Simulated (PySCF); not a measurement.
**C2H4 (ethylene): PBE/STO-3G**

What is the vertical ionisation energy of C2H4 (ethylene) at PBE/STO-3G? The job is set up through a Python script.

The calculation is run with PySCF 2.14.0.

4 further runs of the same task are left out: 4 set aside as unsound or not needed.

**Experimental background.**

NIST CCCBDB quotes, for the gas: vertical ionisation energy 10.68 eV.

The results are compared with them further down.

## 1. The system as given

The species is C2H4 (6 atoms), meant as a singlet with charge 0. SMILES: `C=C`. The coordinates come from a PBE0-D4/def2-TZVP relaxation.

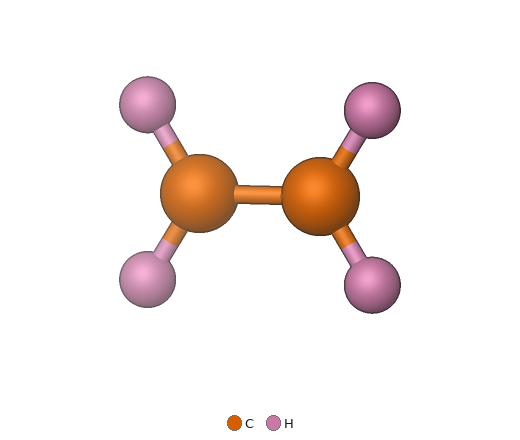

Viewed from a chosen angle; carbon orange, hydrogen pink.

## 2. A single-point energy at PBE/STO-3G

job.py reads:

```python
from pyscf import gto, dft

mol = gto.Mole()
mol.atom = '''
C     -0.087440    -0.639940    -0.142820
C      0.087490     0.639940     0.142810
H      0.031980    -1.412740     0.608940
H     -0.357440    -0.969100    -1.140500
H     -0.032090     1.412740    -0.608910
H      0.357510     0.969090     1.140480
'''
mol.verbose = 3
mol.basis = 'sto-3g'
mol.max_memory = 1860
mol.build()

mf = dft.RKS(mol, xc='pbe')
mf.conv_tol = 1e-10
mf.grids.level = 5
mf.kernel()
if not mf.converged:
    mf = mf.newton().run(mf.mo_coeff, mf.mo_occ)

e_final = mf.e_tot
print('Final energy', e_final)
```

On the command line:

```sh
$ OMP_NUM_THREADS=1 python job.py
```

The program printed:

```text
converged SCF energy = -77.5076966450254
Final energy -77.50769664502542
```

Run time: 2 s. Hardware: 1 thread of Arm Neoverse V1, shared host; peak memory 0.18 GiB.

## 3. The doublet cation at the same level

job.py reads:

```python
from pyscf import gto, dft

molecule = gto.M(
    atom=[
    ('C', (-0.087440, -0.639940, -0.142820)),
    ('C', (0.087490, 0.639940, 0.142810)),
    ('H', (0.031980, -1.412740, 0.608940)),
    ('H', (-0.357440, -0.969100, -1.140500)),
    ('H', (-0.032090, 1.412740, -0.608910)),
    ('H', (0.357510, 0.969090, 1.140480)),
],
    verbose=3,
    spin=1,
    charge=1,
    basis='sto-3g',
    max_memory=1860,
)

mf = dft.UKS(molecule)
mf.xc = 'pbe'
mf.conv_tol = 1e-10
mf.grids.level = 5
mf.kernel()
if not mf.converged:
    mf = mf.newton().run(mf.mo_coeff, mf.mo_occ)

energy = mf.e_tot
print(f'total energy: {energy:.8f} hartree')
```

On the command line:

```sh
$ OMP_NUM_THREADS=1 python job.py
```

The program printed:

```text
converged SCF energy = -77.1451981670185  <S^2> = 0.75147242  2S+1 = 2.0014719
total energy: -77.14519817 hartree
```

Wall time 2.8 s (1 thread of Arm Neoverse V1, shared host); peak memory 0.18 GiB.

## 4. What came out

At PBE/STO-3G:

```
                                          quantity         value
                        singlet C2H4: total energy  -77.50770 Eh
                       singlet C2H4: dipole moment        0.00 D
                         singlet C2H4: HOMO energy      -4.91 eV
                         singlet C2H4: LUMO energy       2.23 eV
                       singlet C2H4: HOMO–LUMO gap       7.13 eV
                      doublet cation: total energy  -77.14520 Eh
doublet cation: HOMO energy (highest over α and β)     -16.71 eV
 doublet cation: LUMO energy (lowest over α and β)     -14.64 eV
                              doublet cation: ⟨S²⟩         0.751
vertical ionisation energy (to the doublet cation)      9.864 eV
```

The vertical ionisation energy comes to 9.86 eV (227 kcal/mol). The negative HOMO energy of the first species, 4.91 eV, lies 4.96 eV below that difference. The measured vertical value is 10.68 eV (NIST CCCBDB): this level is 0.82 eV (8 %) too low. In a minimal basis such a difference can be off by several eV, whatever the method. Mulliken charges (doublet cation) run from +0.05 on C1 to +0.23 on H3.
